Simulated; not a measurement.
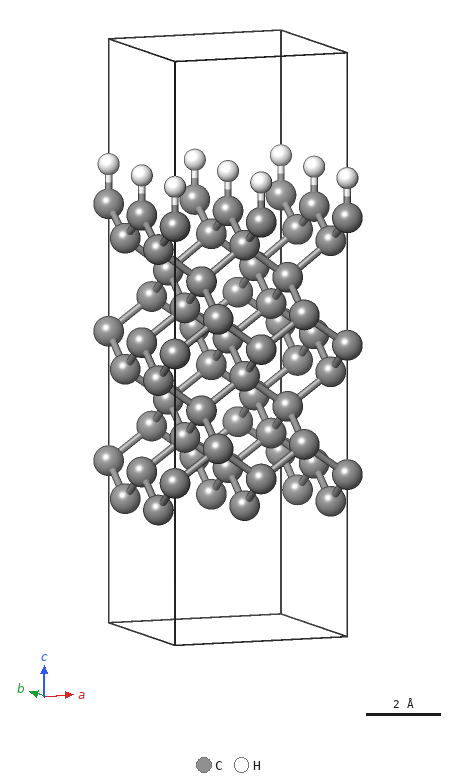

*The structure as given in the input (ball-and-stick view of the 2 × 2 repeat of the cell, with the vacuum cut short, seen slightly off an axis). An atom can appear more than once, as a periodic image.*

Near neighbours in the periodic cell (some may lie outside the picture): C has 2 C at 1.54 Å; C has 4 C at 1.48 to 1.57 Å; C has 2 C at 1.48 Å and 1 H at 1.09 Å; H has 1 C at 1.09 Å.

Single-point calculation of C10H (part 1 of 2)

The run: single-point calculation of C10H (slab, 11 atoms in the cell). Method and program: DFT, PBEsol, plane waves, PAW, spin-polarised.

The structure derives from an entry of the Crystallography Open Database.

## Input file
```yaml
crystal:
  lattice:
    - [2.5129226041, 0.0, 0.0]
    - [0.0, 2.5129226041, 0.0]
    - [0.0, 0.0, 26.9960707628]
  atoms:
    - { symbol: C, position: [0.0, 0.5, 0.3148606356] }
    - { symbol: C, position: [0.0, 0.0, 0.347771066] }
    - { symbol: C, position: [0.5, 0.0, 0.3806814963] }
    - { symbol: C, position: [0.5, 0.5, 0.4135919267] }
    - { symbol: C, position: [0.0, 0.5, 0.4465023571] }
    - { symbol: C, position: [0.0, -3.64197e-05, 0.4793417731] }
    - { symbol: C, position: [0.5, -8.37873e-05, 0.5123857899] }
    - { symbol: C, position: [0.5, 0.4999157712, 0.5449075372] }
    - { symbol: C, position: [0.0, 0.499921669, 0.5797649889] }
    - { symbol: C, position: [0.0, -6.81242e-05, 0.6088674785] }
    - { symbol: H, position: [0.0, 0.9999080004, 0.6492839383], spin: 1.0 }
basis:
  ecutwfc: 420
  xc_grid: 4
kpoints:
  mp_grid: { grid: [11, 11, 1] }
hamiltonian:
  xc: pbesol
scf:
  occupations: { method: gaussian, width: 0.05 }
  n_extra_bands: 4
output:
  forces: true
  eigenvalues: true
magnetization:
  spin_polarized: true
efield:
  axis: 3
  dipole_correction: true
  ramp_width: 0.04
```

Machine: 2 threads of Arm Neoverse V2, 24 GiB of memory available, shared host.

Command:
```bash
dft run input.yaml --threads 2 --pin off --max-ram 5120MiB --backend cpu --events-out ev --progress --plain --runs-dir out
```

## Log
```
Warning: the band count 25 (scf.n_extra_bands) hosts the net moment |M| = 1.0000 μB (N_el = 41) but caps the reachable moment at 2·n_bands − N_el = 9.0000 μB, below the 32 bands that the automatic rule leaves for it — a moment growing past the seed, or the majority channel's smearing tail, pins there with fewer empty majority states than that count leaves; raise or omit scf.n_extra_bands unless the cap is intended
scf.n_extra_bands = 4 over 21 filled bands (N_el = 41.0): the run solves 25 bands
Engine: dft, aarch64-unknown-linux-gnu
Pseudopotentials: kind: paw
Pseudopotential: C, paw, valence charge 4, recommended cutoff 420 eV (normal), C.paw
Pseudopotential: H, paw, valence charge 1, recommended cutoff 420 eV (normal), H.paw
Functional definition: PBEsol
  exchange = pbesol_x
  correlation = pbesol_c
Crystal: 11 atoms, lattice volume = 170.474 Å³
Basis set: ecut = 420 eV, 3323 PW (Γ), exchange–correlation on 72×72×768 points (64 copies of the dense FFT grid, shifted against one another)
Bands: 25, of which v1, the nominal top of the filled ones, is band 21 counted from 1 (20 counted from 0)
Symmetry: 2 space group operations
k-points: 36 of 121 (time reversal used)
Non-local potential: C, projectors of the file, l = 0: 2, l = 1: 2, l = 2: 1
Non-local potential: H, projectors of the file, l = 0: 2, l = 1: 1
PAW form: soft (Blöchl's): semilocal exchange-correlation on the pseudo side does not see the compensation charge
PAW frozen core: C, regenerated for the run's functional, and the local potential with it (the file was generated under x = pbe(κ = 0.804, μ = 0.2195149727645171), c = pbe(β = 0.06672455060314922))
PAW one-centre angular grid: C, 110 points (default); XC on 64 Gauss nodes
PAW one-centre angular grid: H, 110 points (default); XC on 64 Gauss nodes
Initial density: superposition of atomic densities (neutral atoms: chi_scale 0, normalization atom)
Starting moments: Σ|m| = 1 μB on 1 of 11 sites
Initial wavefunctions: pseudopotential atomic-orbital guess
Functional: x = pbesol(κ = 0.804, μ = 0.12345679012345678), c = pbesol(β = 0.046)
```

The run behind this (11 atoms in its input) took 38 s (wall time) on 2 threads of Arm Neoverse V2. The machine was shared, and the program was a development build.
